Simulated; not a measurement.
**Si2NH8Cl2OF: single-point calculation**

System: Si2NH8Cl2OF.
Method: RKS PBE0-D4/def2-TZVPP.

The geometry is the reactant side of a reaction. The reaction was set up to form Si1–N7, H6–O9 and Si2–H8 and to break Si1–Si2, H6–N7 and H8–O9 (atoms counted from 1 in the order of the input); sticks are drawn by distance alone. The geometry comes from this level: PBE0-D4/def2-TZVP.

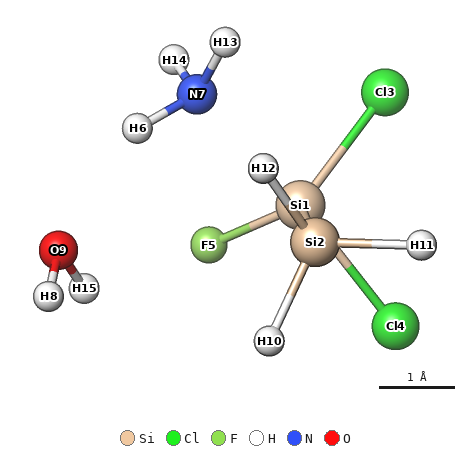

Fig. 1: The structure (ball-and-stick view, seen at a tilt; atoms are numbered from 1 in the order of the input). Bond lengths as drawn: Cl–Si 2.08 to 2.14 Å, F–Si 1.62 Å, H–N 1.01 to 1.02 Å, H–O 0.96 Å, H–Si 1.48 to 1.50 Å and Si–Si 2.34 Å.

The input
```yaml
crystal:
  periodic: [false, false, false]
  atoms:
    - {symbol: Si, position_ang: [-1.209731, 0.312490, -0.361653]}
    - {symbol: Si, position_ang: [0.032291, -1.583976, -0.932531]}
    - {symbol: Cl, position_ang: [-1.880922, 1.610989, -1.837656]}
    - {symbol: Cl, position_ang: [-3.003894, -0.839882, -0.176192]}
    - {symbol: F, position_ang: [-1.294239, 0.879764, 1.156248]}
    - {symbol: H, position_ang: [1.160071, 1.062020, 0.367139]}
    - {symbol: N, position_ang: [0.550784, 1.445511, -0.360439]}
    - {symbol: H, position_ang: [1.647524, -0.816818, 2.291685]}
    - {symbol: O, position_ang: [1.319235, 0.052063, 2.050479]}
    - {symbol: H, position_ang: [0.050734, -2.505964, 0.235425]}
    - {symbol: H, position_ang: [-0.595128, -2.265723, -2.091238]}
    - {symbol: H, position_ang: [1.450778, -1.264690, -1.280684]}
    - {symbol: H, position_ang: [1.027767, 1.419894, -1.254417]}
    - {symbol: H, position_ang: [0.345870, 2.414667, -0.139125]}
    - {symbol: H, position_ang: [0.398659, 0.079556, 2.333260]}
basis:
  gaussian: {orbitals: def2-TZVPP}
hamiltonian: {xc: pbe0, dispersion: d4}
output: {orbitals: {seedname: orbitals}}
```

Run on 4 CPU threads and a GPU, shared host.

Run as:
```bash
dft run in.yaml --threads 4 --pin off --events-out ev --progress --plain --max-ram 66560MiB --backend cuda --devices 0, --max-vram 37GiB
```

Log
```
Functional definition: PBE0
  name "PBE0"
  cite "Adamo & Barone, J. Chem. Phys. 110, 6158 (1999) doi:10.1063/1.478522"
  cite "Perdew, Burke & Ernzerhof, Phys. Rev. Lett. 77, 3865 (1996) doi:10.1103/PhysRevLett.77.3865"
  parent pbe
  parameter a = 0.25
  parameter kappa = 0.804
  parameter beta = 0.06672455060314922
  exchange = (1 - a)*pbe_x(kappa = kappa, mu = beta*pi^2/3) + a*exact_x
  correlation = pbe_c(beta = beta)
2166 factors; their error is unknown
mean field evaluation 1: about -47163.9050 eV, gradient 7.4e1 eV
mean field evaluation 2: about -47156.0504 eV, gradient 9.9e1 eV
mean field evaluation 4: about -47172.7034 eV, gradient 3.3e0 eV
mean field evaluation 8: about -47172.7255 eV, gradient 6.2e-2 eV
mean field evaluation 16: about -47172.8374 eV, gradient 1.7e-4 eV
mean field -47172.83740902 eV, -1733.5697998838 hartree, gradient 2.7e-5 eV, S^2 0.000000; 0 other end points of the search recorded, 0 dependent functions left out
reference -47172.83744611 eV, -1733.5698012468 hartree; 47, 47 occupied and 326, 326 virtual orbitals, 2166 factors
Total energy: -47173.24293138 eV, -1733.5847025558 hartree
```

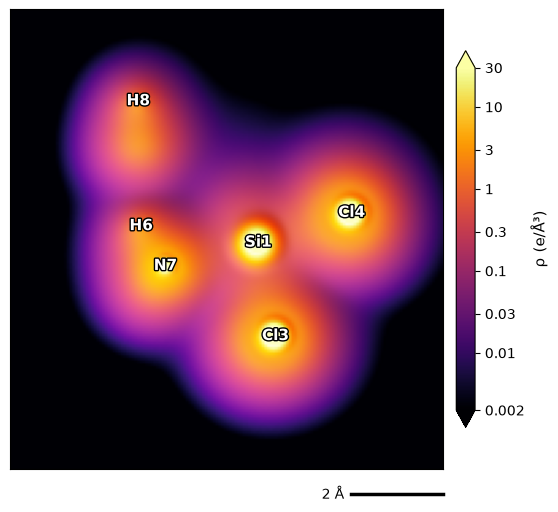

Fig. 2: Total electron density on the plane of atoms Cl3, Si1 and Cl4. Atoms in the plane: Si, Cl, H and N. Si1···N7 (2.09 Å): ρ at the midpoint is about 0.55 e/Å³, with its minimum of 0.43 e/Å³ about 0.8 Å from Si. Si–Cl (2.08 Å): ρ at the midpoint is about 0.88 e/Å³. N–H (1.02 Å): ρ at the midpoint is about 3 e/Å³, with its minimum of 2.3 e/Å³ about 0.8 Å from N.

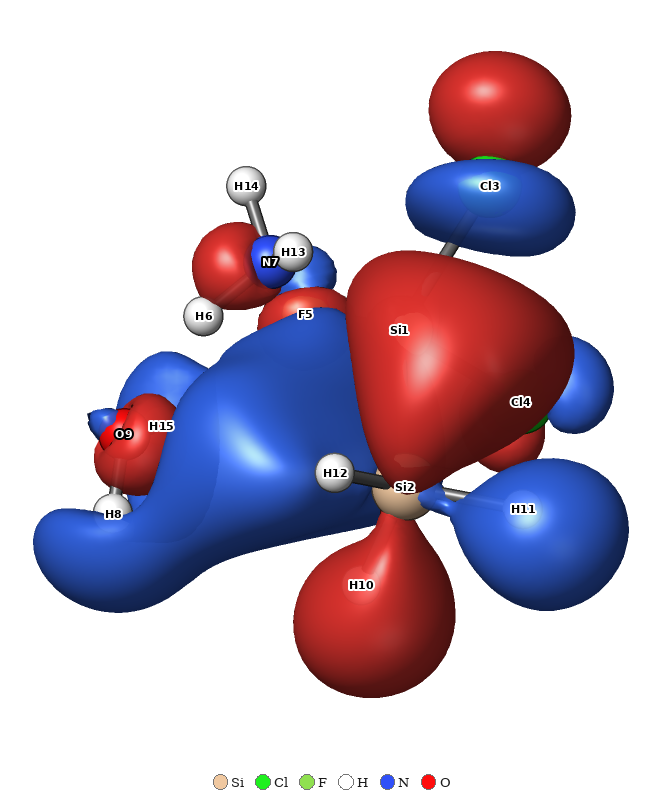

Fig. 3: One frontier orbital at ±0.06 Å⁻³ᐟ² (red and blue are the two phases), seen face on. The LUMO, at −0.26 eV. By Hirshfeld shares it lies mainly on Si2 (30 %) and Si1 (25 %).

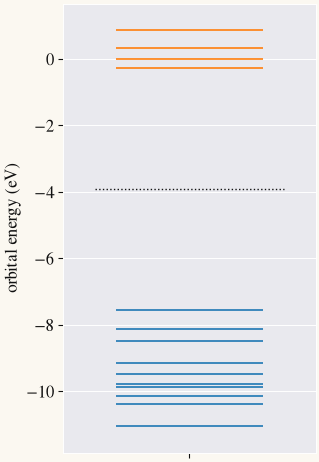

Fig. 4: Orbital energies near the frontier; the dotted line parts filled from empty levels, and levels within 0.02 eV of each other stand side by side. Highest filled −7.55 eV, lowest empty −0.26 eV, 7.29 eV apart.

Results in brief

- outcome: converged
- total energy: −47173.2429 eV
- mean-field energy: −47172.8374 eV
- dispersion energy: −0.4055 eV
- SCF solution under orbital rotations: stable
- HOMO: −7.55 eV
- LUMO: −0.26 eV
- wall time: 6 s (CPU time 6 s)
- peak memory: 0.9 GiB

Hardware: one NVIDIA H100 GPU, with 4 threads of AMD EPYC 7R13. The machine and GPU were shared with other jobs. The program was a development build.
